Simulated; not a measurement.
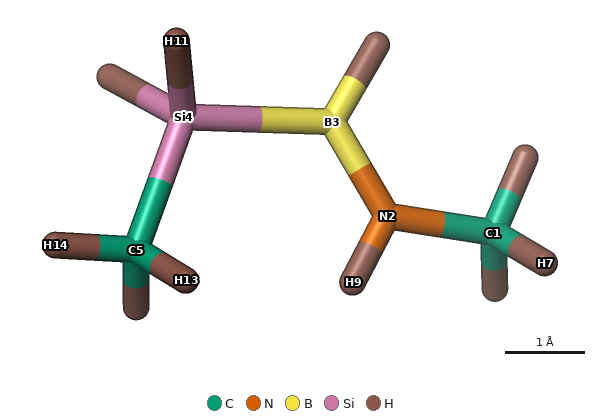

Fig. 1: The structure as given in the input (stick view, seen at a tilt; atoms are numbered from 1 in the order of the input).

**Molecular dynamics of C2H10BNSi**

- system: C2H10BNSi
- method: UKS r2SCAN-rvv10/def2-SVP

The geometry comes from this level: PBE0-D4/def2-TZVP. Figures and captions count atoms from 1; the log counts them from 0 in places.

The input:
```yaml
crystal:
  periodic: [false, false, false]
  atoms:
    - {symbol: C, position_ang: [-1.729840, 1.413667, 1.430068]}
    - {symbol: N, position_ang: [-0.783425, 0.680155, 0.618484]}
    - {symbol: B, position_ang: [-0.307108, -0.601276, 0.842846]}
    - {symbol: Si, position_ang: [1.015324, -1.432534, -0.430095]}
    - {symbol: C, position_ang: [1.472930, -0.284792, -1.854042]}
    - {symbol: H, position_ang: [-2.023301, 0.794455, 2.276947]}
    - {symbol: H, position_ang: [-1.292611, 2.340866, 1.812935]}
    - {symbol: H, position_ang: [-2.628146, 1.671368, 0.860734]}
    - {symbol: H, position_ang: [-0.463362, 1.196346, -0.187914]}
    - {symbol: H, position_ang: [-0.717467, -1.173962, 1.816486]}
    - {symbol: H, position_ang: [2.264647, -1.816857, 0.295004]}
    - {symbol: H, position_ang: [0.463134, -2.700839, -0.996593]}
    - {symbol: H, position_ang: [1.926969, 0.638555, -1.483827]}
    - {symbol: H, position_ang: [2.189626, -0.757627, -2.528874]}
    - {symbol: H, position_ang: [0.590830, -0.018326, -2.442859]}
basis:
  gaussian: {orbitals: def2-SVP}
magnetization: {spin_polarized: true, initial_magnetization: 0}
hamiltonian: {xc: {name: r2SCAN}, dispersion: rvv10}
md: {timestep: 1 fs, n_steps: 20, ensemble: nvt_langevin, temperature: 1000, initial_velocities: maxwell_boltzmann, friction: 0.01, seed: 285}
```

Command:
```bash
dft run in.yaml --threads 4 --pin off --events-out ev --progress --plain --max-ram 10444MiB
```

What the program printed:
```
Functional definition: r2SCAN+rVV10
  name "r2SCAN+rVV10"
  cite "Furness, Kaplan, Ning, Perdew & Sun, J. Phys. Chem. Lett. 11, 8208 (2020) doi:10.1021/acs.jpclett.0c02405"
  cite "Furness, Kaplan, Ning, Perdew & Sun, J. Phys. Chem. Lett. 11, 9248 (2020) doi:10.1021/acs.jpclett.0c03077"
  cite "Vydrov & Van Voorhis, J. Chem. Phys. 133, 244103 (2010) doi:10.1063/1.3521275"
  cite "Sabatini, Gorni & de Gironcoli, Phys. Rev. B 87, 041108(R) (2013) doi:10.1103/PhysRevB.87.041108"
  cite "Ning et al., Phys. Rev. B 106, 075422 (2022) doi:10.1103/PhysRevB.106.075422"
  parent "r2scan"
  parameter k0 = 0.174
  parameter k1 = 0.065
  parameter a1 = 4.9479
  exchange = r2scan_x(k0 = k0, k1 = k1, a1 = a1)
  correlation = r2scan_c + rvv10(11.95, 0.0093)
1418 factors; their error is unknown
mean field evaluation 1: about -12260.0894 eV, gradient 4.7e1 eV
mean field evaluation 2: about -12244.6782 eV, gradient 7.1e1 eV
mean field evaluation 4: about -12270.7084 eV, gradient 3.4e0 eV
mean field evaluation 8: about -12270.7713 eV, gradient 7.0e-2 eV
mean field evaluation 16: about -12270.6943 eV, gradient 1.1e-4 eV
mean field -12270.69425403 eV, -450.9396964604 hartree, gradient 1.2e-5 eV, S^2 0.000000; 0 other end points of the search recorded, 0 dependent functions left out
the calculation of the forces begins
reference -12270.69426761 eV, -450.9396969592 hartree; 24, 24 occupied and 100, 100 virtual orbitals, 1418 factors
md step     0: t =     0.00 fs  T =   933.3 K  F+E_penalty+E_count = -12270.69425403 eV  E_kin = 1.809640 eV  (32 SCF iters)
these checks for a lower state are left out or cut short: starts, cluster_reference, orbital_swaps, neighbouring_geometries, increment
1418 factors; their error is unknown
mean field -12270.58619198 eV, -450.9357252531 hartree, gradient 1.0e-5 eV, S^2 0.000000; 0 other end points of the search recorded, 0 dependent functions left out
[... from here on the field's lines of each further geometry are left out, up to the last ...]
md step     1: t =     1.00 fs  T =   889.2 K  F+E_penalty+E_count = -12270.58619198 eV  E_kin = 1.723995 eV  (33 SCF iters)
md step     2: t =     2.00 fs  T =   788.8 K  F+E_penalty+E_count = -12270.35415312 eV  E_kin = 1.529469 eV  (34 SCF iters)
md step     3: t =     3.00 fs  T =   690.4 K  F+E_penalty+E_count = -12270.15822793 eV  E_kin = 1.338635 eV  (34 SCF iters)
md step     4: t =     4.00 fs  T =   628.2 K  F+E_penalty+E_count = -12270.03274985 eV  E_kin = 1.218068 eV  (34 SCF iters)
md step     5: t =     5.00 fs  T =   573.3 K  F+E_penalty+E_count = -12269.90719005 eV  E_kin = 1.111660 eV  (34 SCF iters)
md step     6: t =     6.00 fs  T =   558.6 K  F+E_penalty+E_count = -12269.76881567 eV  E_kin = 1.083082 eV  (34 SCF iters)
md step     7: t =     7.00 fs  T =   513.5 K  F+E_penalty+E_count = -12269.65474385 eV  E_kin = 0.995643 eV  (35 SCF iters)
md step     8: t =     8.00 fs  T =   447.0 K  F+E_penalty+E_count = -12269.58718028 eV  E_kin = 0.866718 eV  (35 SCF iters)
md step     9: t =     9.00 fs  T =   510.5 K  F+E_penalty+E_count = -12269.63285515 eV  E_kin = 0.989867 eV  (35 SCF iters)
md step    10: t =    10.00 fs  T =   551.2 K  F+E_penalty+E_count = -12269.75987509 eV  E_kin = 1.068750 eV  (34 SCF iters)
md step    11: t =    11.00 fs  T =   600.4 K  F+E_penalty+E_count = -12269.84659770 eV  E_kin = 1.164130 eV  (35 SCF iters)
md step    12: t =    12.00 fs  T =   531.4 K  F+E_penalty+E_count = -12269.79142719 eV  E_kin = 1.030414 eV  (35 SCF iters)
md step    13: t =    13.00 fs  T =   449.7 K  F+E_penalty+E_count = -12269.65034479 eV  E_kin = 0.871833 eV  (35 SCF iters)
md step    14: t =    14.00 fs  T =   447.6 K  F+E_penalty+E_count = -12269.61557098 eV  E_kin = 0.867879 eV  (35 SCF iters)
md step    15: t =    15.00 fs  T =   461.3 K  F+E_penalty+E_count = -12269.64395700 eV  E_kin = 0.894449 eV  (35 SCF iters)
md step    16: t =    16.00 fs  T =   467.2 K  F+E_penalty+E_count = -12269.61639390 eV  E_kin = 0.905920 eV  (35 SCF iters)
md step    17: t =    17.00 fs  T =   449.7 K  F+E_penalty+E_count = -12269.54439434 eV  E_kin = 0.871877 eV  (34 SCF iters)
md step    18: t =    18.00 fs  T =   381.1 K  F+E_penalty+E_count = -12269.48070353 eV  E_kin = 0.738988 eV  (35 SCF iters)
md step    19: t =    19.00 fs  T =   427.7 K  F+E_penalty+E_count = -12269.49356779 eV  E_kin = 0.829230 eV  (35 SCF iters)
the calculation of the forces begins
reference -12269.62101622 eV, -450.9002556981 hartree; 24, 24 occupied and 100, 100 virtual orbitals, 1418 factors
1418 factors; their error is unknown
mean field evaluation 192: about -12269.6210 eV, gradient 4.9e-3 eV
mean field -12269.62100278 eV, -450.9002552045 hartree, gradient 1.8e-5 eV, S^2 0.000000; 1 other end points of the search recorded, 0 dependent functions left out
the calculation of the forces begins
reference -12269.62101622 eV, -450.9002556981 hartree; 24, 24 occupied and 100, 100 virtual orbitals, 1418 factors
md step    20: t =    20.00 fs  T =   526.6 K  F+E_penalty+E_count = -12269.62100278 eV  E_kin = 1.020962 eV  (34 SCF iters)
```

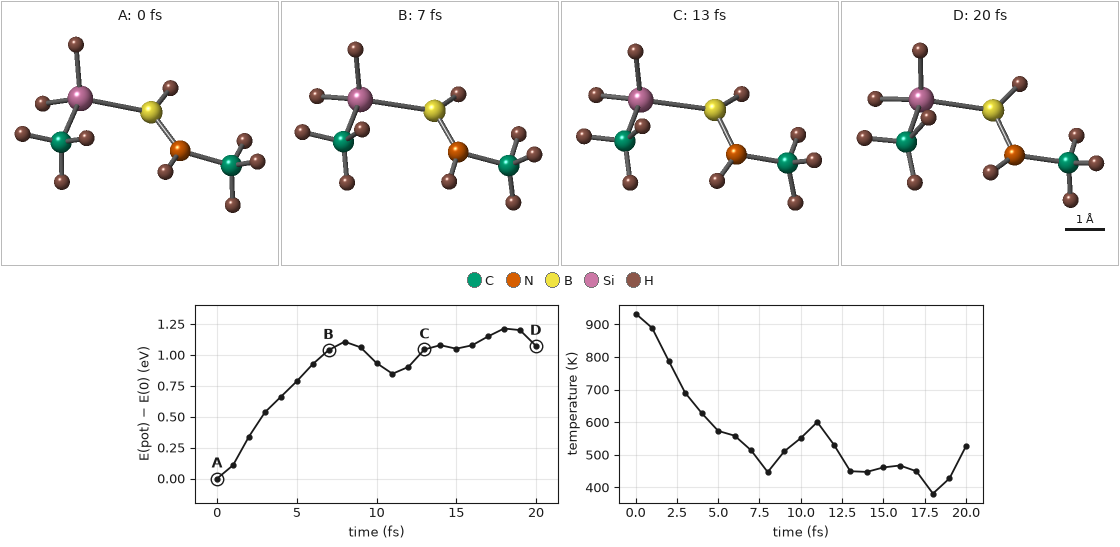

Fig. 2: Frames of the molecular dynamics (ball-and-stick, seen at a tilt) above the curves, on which the letters mark them. The trajectory kept here has 21 frames over 20 fs. The temperature starts at 933 K, ranges from 381 to 933 K and averages 481 K over the second half. The potential energy ends 1.073 eV above its first value. After an unweighted best fit of the last frame on the first, the root-mean-square displacement is 0.28 Å, and H15 has moved furthest (0.50 Å).

```
Total energy: -12269.62101622 eV, -450.9002556981 hartree
Atom 0 at    -1.615782     1.290273     1.463345 Å, force     1.312444     1.941760    -2.152023 eV/Å
Atom 1 at    -0.743427     0.627347     0.463031 Å, force     0.341352    -2.446112     3.042918 eV/Å
Atom 2 at    -0.286166    -0.645462     0.887613 Å, force    -0.893413    -0.050495     0.018403 eV/Å
Atom 3 at     0.903480    -1.517529    -0.436145 Å, force     0.603550    -0.254531    -0.613993 eV/Å
Atom 4 at     1.494187    -0.220519    -1.706959 Å, force     2.017757     0.416853     1.359392 eV/Å
Atom 5 at    -1.836846     0.567154     2.210065 Å, force    -0.077937    -0.513793     0.984434 eV/Å
Atom 6 at    -1.230855     2.268691     1.853987 Å, force     0.149954    -0.722925     0.034987 eV/Å
Atom 7 at    -2.509520     1.549486     0.952577 Å, force    -1.570080     0.397436    -0.468650 eV/Å
Atom 8 at    -0.331348     0.905630    -0.410059 Å, force    -0.465698     1.331616    -0.391893 eV/Å
Atom 9 at    -0.692039    -1.090314     1.991818 Å, force     0.438235     0.263394    -0.858347 eV/Å
Atom 10 at     2.225708    -1.698874     0.229681 Å, force     0.152914    -0.451729     0.212083 eV/Å
Atom 11 at     0.611118    -2.830196    -1.168607 Å, force    -0.194230     0.412175     0.416285 eV/Å
Atom 12 at     2.307082     0.341128    -1.008552 Å, force    -1.605072    -0.893862    -1.971164 eV/Å
Atom 13 at     2.016910    -0.819428    -2.486894 Å, force     0.170813     0.446164     0.269751 eV/Å
Atom 14 at     0.882728     0.511560    -2.242450 Å, force    -0.380588     0.124048     0.117815 eV/Å
Dipole moment:    -0.282372     0.478948    -0.024855 e Å
```

Trajectory as extended XYZ (Å, eV, eV/Å), 7 of the 21 frames kept, from step=0 to step=20:
```
15
Properties=species:S:1:pos:R:3:forces:R:3 step=0 time_fs=0.0 energy=-12270.69425 temperature=933.3
C    -1.7298    1.4137    1.4301    0.1308  -0.0832  -0.1227
N    -0.7834    0.6802    0.6185   -0.1260   0.0120   0.1658
B    -0.3071   -0.6013    0.8428    0.2060  -0.1839  -0.1524
Si    1.0153   -1.4325   -0.4301   -0.0836   0.0091   0.1089
C     1.4729   -0.2848   -1.8540   -0.0502  -0.1036   0.1402
H    -2.0233    0.7945    2.2769   -0.0989  -0.1582   0.2493
H    -1.2926    2.3409    1.8129    0.1003   0.2856   0.1186
H    -2.6281    1.6714    0.8607   -0.2723   0.0993  -0.1473
H    -0.4634    1.1963   -0.1879    0.1168   0.2145  -0.3143
H    -0.7175   -1.1740    1.8165   -0.1012  -0.1490   0.2413
H     2.2646   -1.8169    0.2950    0.1245  -0.0459   0.0615
H     0.4631   -2.7008   -0.9966   -0.0410  -0.1282  -0.0583
H     1.9270    0.6386   -1.4838    0.1331   0.2726   0.0967
H     2.1896   -0.7576   -2.5289    0.2118  -0.1254  -0.2092
H     0.5908   -0.0183   -2.4429   -0.2501   0.0843  -0.1781
15
Properties=species:S:1:pos:R:3:forces:R:3 step=3 time_fs=3.0 energy=-12270.15823 temperature=690.4
C    -1.7107    1.4138    1.3969   -0.9820  -1.9111   1.3162
N    -0.7671    0.6762    0.5953   -0.7853   2.1160  -1.4839
B    -0.3145   -0.5855    0.8748   -0.1472  -1.6705   0.4011
Si    0.9925   -1.4461   -0.4403    0.2446   0.1225   0.6837
C     1.4891   -0.2635   -1.8202   -1.3884  -1.5864  -1.2102
H    -1.8800    0.7456    2.2892   -0.5527   0.5190  -0.6545
H    -1.1901    2.2295    1.8503    0.0433   1.5941   0.0901
H    -2.6912    1.6439    0.8711    1.0328   0.0636   0.5337
H    -0.5899    1.3010   -0.2304    0.6158  -1.4519   0.5945
H    -0.8588   -1.1386    1.9117    0.8314   0.5939  -1.1333
H     2.3024   -1.7284    0.2479   -0.0760  -0.1401   0.1003
H     0.5468   -2.7759   -0.9984   -0.0632   0.2183  -0.0067
H     2.0745    0.5505   -1.5138    0.7823   1.7659   0.9088
H     2.1838   -0.8266   -2.4616   -0.1986  -0.1176  -0.3627
H     0.6079    0.0761   -2.4264    0.6430  -0.1156   0.2228
15
Properties=species:S:1:pos:R:3:forces:R:3 step=7 time_fs=7.0 energy=-12269.65474 temperature=513.5
C    -1.6905    1.3789    1.3763    2.2295   0.2512   3.2029
N    -0.7431    0.6874    0.5504   -1.3544   0.5196   0.0160
B    -0.3247   -0.5799    0.9171    0.3683  -0.8255  -1.7945
Si    0.9711   -1.4611   -0.4494    0.3871  -0.0099   1.1636
C     1.5000   -0.2624   -1.7817    2.4326   1.1245  -0.2063
H    -1.7806    0.7010    2.2416   -0.9578   0.2184  -0.0031
H    -1.0920    2.2222    1.8822   -1.4192  -0.1261  -0.9003
H    -2.6361    1.6151    0.9215   -0.6330   0.4992  -0.3548
H    -0.6958    1.2999   -0.2472    1.3931  -0.6324  -1.0306
H    -0.9566   -1.0243    1.8506    0.5397  -0.2122   0.1759
H     2.3330   -1.6684    0.1649   -0.1290  -0.2413   0.2761
H     0.6541   -2.8385   -1.0197   -0.2194   0.4698   0.0749
H     2.2933    0.5621   -1.4243   -1.8743  -1.5652  -0.3689
H     2.1456   -0.8945   -2.4474   -0.4769   0.3734   0.0132
H     0.7410    0.2274   -2.3901   -0.2863   0.1565  -0.2642
15
Properties=species:S:1:pos:R:3:forces:R:3 step=10 time_fs=10.0 energy=-12269.75987 temperature=551.2
C    -1.6574    1.3421    1.3896    0.5525   1.7679   0.6072
N    -0.7421    0.6858    0.5155   -0.6122  -0.9296   0.6268
B    -0.3270   -0.5923    0.9373    1.1521   0.4677  -3.7859
Si    0.9532   -1.4708   -0.4517    0.7881   0.0460   1.3599
C     1.5140   -0.2604   -1.7536    1.3545   1.3647  -0.5103
H    -1.7940    0.6773    2.2090   -0.7292  -0.5715   0.9788
H    -1.1323    2.2160    1.8488   -0.6346   0.1457  -0.2844
H    -2.6184    1.6302    0.9446   -0.0708   0.1234  -0.1312
H    -0.6568    1.2080   -0.3413    0.8960  -0.2871  -0.5432
H    -0.9448   -0.9630    1.8161   -0.3886  -1.0267   1.7744
H     2.3612   -1.6433    0.1230   -0.4490  -0.2618   0.2753
H     0.7141   -2.8403   -1.0442   -0.3750   0.2719   0.0415
H     2.2991    0.4960   -1.3452   -1.2083  -1.2088  -0.3791
H     2.0730   -0.9108   -2.4526    0.1001   0.2125  -0.0918
H     0.8397    0.3382   -2.3830   -0.3757  -0.1143   0.0620
15
Properties=species:S:1:pos:R:3:forces:R:3 step=13 time_fs=13.0 energy=-12269.65035 temperature=449.7
C    -1.6268    1.3059    1.4138   -2.3757   1.5406  -0.3107
N    -0.7431    0.6765    0.4897    0.4075  -1.5615   0.0432
B    -0.3127   -0.6081    0.9364   -0.1838   0.2722  -2.2673
Si    0.9357   -1.4862   -0.4479    1.1103   0.5652   1.1943
C     1.5246   -0.2483   -1.7305   -2.9740  -1.1079  -2.0240
H    -1.8583    0.6073    2.2428    0.1355   0.4590  -0.3181
H    -1.2029    2.2218    1.8213    0.2529   0.4736   0.3688
H    -2.6429    1.6400    0.9734    1.1996  -0.5269   0.2598
H    -0.5485    1.1050   -0.4493   -0.1132  -0.4244   1.4078
H    -0.9507   -0.9744    1.8911    0.6532  -0.4640   0.2107
H     2.3597   -1.6247    0.1127   -0.5212  -0.3213   0.2896
H     0.7386   -2.8135   -1.0660   -0.5085  -0.2879  -0.1163
H     2.2034    0.3670   -1.2891    2.5814   1.9490   1.5132
H     1.9979   -0.8949   -2.4548    0.7443  -0.2361  -0.5306
H     0.8937    0.4221   -2.3499   -0.4083  -0.3296   0.2796
15
Properties=species:S:1:pos:R:3:forces:R:3 step=17 time_fs=17.0 energy=-12269.54439 temperature=449.7
C    -1.6116    1.2849    1.4481   -1.3660   1.9028  -0.9118
N    -0.7445    0.6613    0.4638    0.7259  -3.2195   2.3764
B    -0.2891   -0.6304    0.9113   -1.4318   0.1904  -0.1506
Si    0.9152   -1.5060   -0.4453    1.0622   0.3128   0.4229
C     1.5050   -0.2366   -1.7181    1.3221   0.8193   0.5164
H    -1.8919    0.5706    2.2602    0.6238   0.5800  -0.5173
H    -1.2369    2.2609    1.8293    0.3128  -0.4558   0.2562
H    -2.5822    1.6038    1.0029    0.0926  -0.2394  -0.1364
H    -0.3926    0.9509   -0.4493   -0.6004   0.9367   0.3494
H    -0.8596   -1.0521    2.0093    1.2073   0.3015  -1.4595
H     2.2997   -1.6570    0.1537   -0.2519  -0.4086   0.2565
H     0.6917   -2.8036   -1.1287   -0.4722  -0.2451   0.0315
H     2.2887    0.3695   -1.0729   -1.1899  -0.9615  -1.6286
H     1.9935   -0.8726   -2.4953    0.2927   0.5436   0.3757
H     0.8905    0.4801   -2.2863   -0.3270  -0.0574   0.2193
15
Properties=species:S:1:pos:R:3:forces:R:3 step=20 time_fs=20.0 energy=-12269.62100 temperature=526.6
C    -1.6158    1.2903    1.4633    1.3124   1.9418  -2.1520
N    -0.7434    0.6273    0.4630    0.3414  -2.4461   3.0429
B    -0.2862   -0.6455    0.8876   -0.8934  -0.0505   0.0184
Si    0.9035   -1.5175   -0.4361    0.6036  -0.2545  -0.6140
C     1.4942   -0.2205   -1.7070    2.0178   0.4169   1.3594
H    -1.8368    0.5672    2.2101   -0.0779  -0.5138   0.9844
H    -1.2309    2.2687    1.8540    0.1500  -0.7229   0.0350
H    -2.5095    1.5495    0.9526   -1.5701   0.3974  -0.4687
H    -0.3313    0.9056   -0.4101   -0.4657   1.3316  -0.3919
H    -0.6920   -1.0903    1.9918    0.4382   0.2634  -0.8583
H     2.2257   -1.6989    0.2297    0.1529  -0.4517   0.2121
H     0.6111   -2.8302   -1.1686   -0.1942   0.4122   0.4163
H     2.3071    0.3411   -1.0086   -1.6051  -0.8939  -1.9712
H     2.0169   -0.8194   -2.4869    0.1708   0.4462   0.2698
H     0.8827    0.5116   -2.2424   -0.3806   0.1240   0.1178
```

Summary:

- outcome: finished
- mean temperature over the second half: 481 K
- trajectory: 20 steps, 20 fs
- ensemble: nvt_langevin
- temperature in the input: 1000 K
- time step: 1 fs
- potential energy (last step): −12269.6210 eV
- SCF solution under orbital rotations (last step): stable
- largest force (length of the vector) (last step): 3.919 eV/Å
- dipole moment (last step): 2.67 D
- hardware: 4 threads of INTEL XEON PLATINUM @ 2.10GHz, 23 GiB of memory available, shared host
- wall time: 72 s (CPU time 4.5 min)
- peak memory: 0.61 GiB

Notes:

So short a trajectory is not equilibrated. The logged temperature at the start can lie below the typed one, since it is counted over all degrees of freedom. The temperature stays far from the 1000 K of the thermostat over the second half: the run isn't equilibrated.

Hardware: 4 threads of Intel Xeon Platinum 8581C. The machine was shared with other jobs. The program was a development build.
